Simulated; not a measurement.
# Band structure of CuCl

CuCl in the cubic space group F4̄3m, with a = 5.357 Å. These bands were taken from an r²SCAN calculation by the program (a plane-wave cutoff of 500 eV and 9 × 9 × 9 k-points). Dots are the computed points. Zero is the top of the valence band.

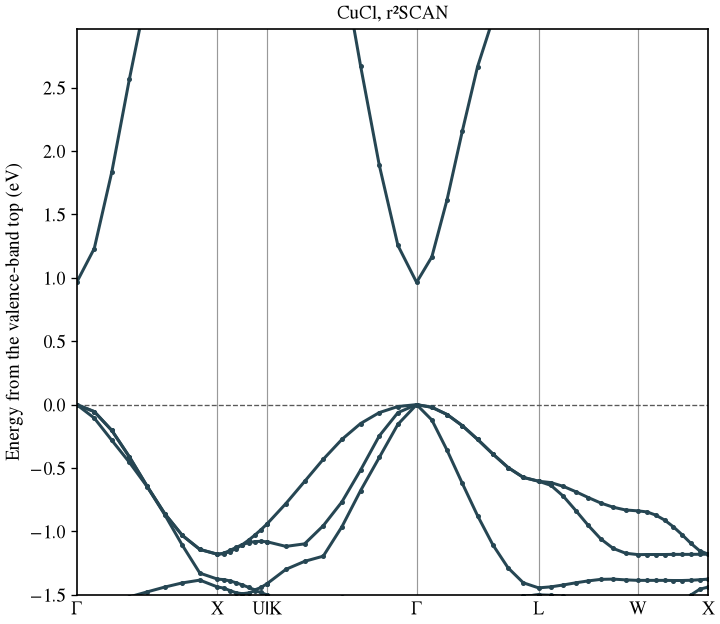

**Where on the path is the highest filled state?** At Γ.

**Where is the bottom of the conduction band?** At Γ.

**Is the gap on this path direct, and how large is it?** Direct, 0.96 eV.

Cost of the run (SCF, dense-mesh levels and bands, from a saved state, r2SCAN, CuCl, 2 atoms, k-mesh 9×9×9, cutoff 500 eV, dense mesh 10×10×10): 7.1 s of wall time on 4 threads of Arm Neoverse V1, shared host. The earlier runs whose files it reads are not counted.
